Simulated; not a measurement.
# CoCu₂GeS₄: which moments are parallel?

CoCu₂GeS₄ (space group I4̄2m, No. 121). Collinear spins, PBEsol. Arrows show the moments; their direction in space is only a way to draw them. Other atoms are drawn small. Thin lines mark a cell that repeats in the calculation.

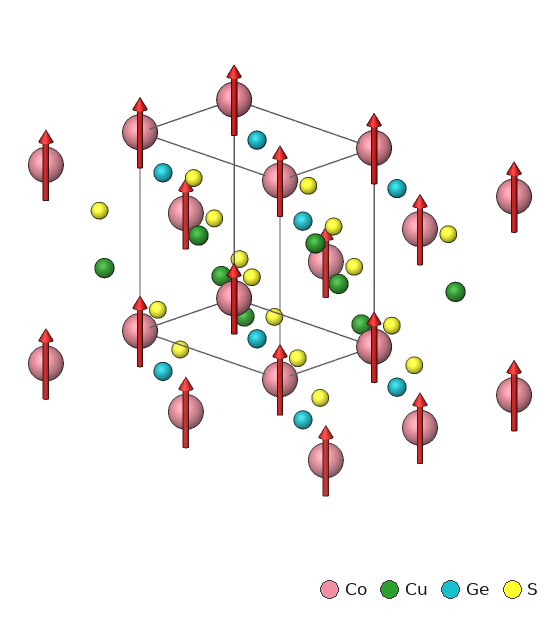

The Co atoms carry 2.07 μB each, as the program attributes them to the atoms. The cell that ran holds one such atom, so the moments of all Co atoms are parallel by construction. One run doesn't tell whether another order has a lower energy.

Measured cost: 21 s on 4 threads of Arm Neoverse V2, shared host (SCF, PBEsol, spin-polarised, CoCu2GeS4, 8 atoms, k-mesh 6×6×6, cutoff 420 eV).
